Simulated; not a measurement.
## Single-point calculation of CH₅FSi

- system: CH₅FSi
- method: RKS wB97M-V/def2-TZVPP

The geometry comes from this level: PBE0-D4/def2-TZVP.

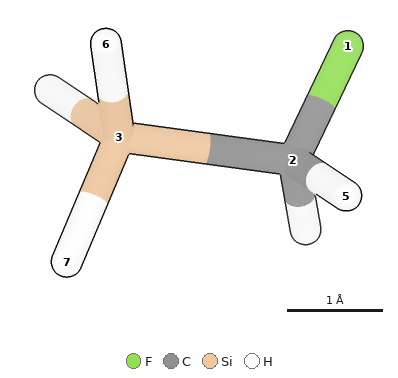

Figure 1. The input geometry (stick view, seen at a tilt; atoms are numbered from 1 in the order of the input).

## Input
```yaml
crystal:
  periodic: [false, false, false]
  atoms:
    - {symbol: F, position_ang: [-1.356839, 1.343466, -0.049031]}
    - {symbol: C, position_ang: [-0.525251, 0.422067, -0.676398]}
    - {symbol: Si, position_ang: [0.542074, -0.481459, 0.602606]}
    - {symbol: H, position_ang: [-1.153491, -0.280390, -1.234444]}
    - {symbol: H, position_ang: [0.095776, 0.960157, -1.400503]}
    - {symbol: H, position_ang: [1.390352, 0.491900, 1.335094]}
    - {symbol: H, position_ang: [1.406701, -1.447886, -0.126806]}
    - {symbol: H, position_ang: [-0.323629, -1.212546, 1.561577]}
basis:
  gaussian: {orbitals: def2-TZVPP}
hamiltonian: {xc: {name: wB97M-V}}
```

Command:
```bash
dft run in.yaml --threads 2 --pin off --events-out ev --progress --plain --max-ram 4352MiB
```

## Output
```
Functional definition: wB97M-V
  name "wB97M-V"
  cite "Mardirossian & Head-Gordon, J. Chem. Phys. 144, 214110 (2016) doi:10.1063/1.4952647"
  cite "Becke, J. Chem. Phys. 107, 8554 (1997) doi:10.1063/1.475007"
  cite "Vydrov & Van Voorhis, J. Chem. Phys. 133, 244103 (2010) doi:10.1063/1.3521275"
  # Of w^i u^j: cxij and so on, Table III.
  parameter omega = 0.3/bohr
  parameter cx = 0.15
  parameter cx01 = 1.007
  parameter cx10 = 0.259
  parameter css00 = 0.443
  parameter css04 = -1.437
  parameter css10 = -4.535
  parameter css20 = -3.390
  parameter css43 = 4.278
  parameter cos00 = 1.000
  parameter cos10 = 1.358
  parameter cos20 = 2.924
  parameter cos21 = -8.812
  parameter cos60 = -1.390
  parameter cos61 = 9.142
  parameter b = 6.0
  parameter c = 0.01
  gx(w, u) = 1 - cx + cx01*u + cx10*w
  gss(w, u) = css00 + css04*u^4 + css10*w + css20*w^2 + css43*w^4*u^3
  gos(w, u) = cos00 + cos10*w + (cos20 + cos21*u)*w^2 + (cos60 + cos61*u)*w^6
  exchange = spin_sum(e_x_unif_sr(omega)*gx(b97_w, b97_u_x)) + cx*exact_x_sr(omega) + exact_x_lr(omega)
  correlation = spin_sum(e_c_pw_mod_same_spin*gss(b97_w, b97_u_same))
      + integral(e_c_pw_mod_opposite_spin*gos(b97_w_opposite, b97_u_opposite)) + vv10(b, c)
922 factors; their error is unknown
223 factors; integrals over basis functions are off by at most 1.1e-5 eV
mean field evaluation 1: about -11710.9389 eV, gradient 2.6e1 eV
mean field evaluation 2: about -11711.5486 eV, gradient 2.2e1 eV
mean field evaluation 4: about -11712.2182 eV, gradient 1.4e0 eV
mean field evaluation 8: about -11712.2325 eV, gradient 3.3e-1 eV
mean field -11712.23257519 eV, -430.4166083017 hartree, gradient 6.8e-5 eV, S^2 0.000000; 0 other end points of the search recorded, 0 dependent functions left out
reference -11712.23262077 eV, -430.4166099768 hartree; 17, 17 occupied and 157, 157 virtual orbitals, 922 factors
Total energy: -11712.23262077 eV, -430.4166099768 hartree
```

## Summary

| quantity | value |
| --- | --- |
| outcome | converged |
| total energy | −11712.2326 eV |
| SCF solution under orbital rotations | stable |
| hardware | 2 threads of Arm Neoverse V1, 23 GiB of memory available, shared host |
| wall time | 7 s (CPU time 13 s) |
| peak memory | 0.41 GiB |
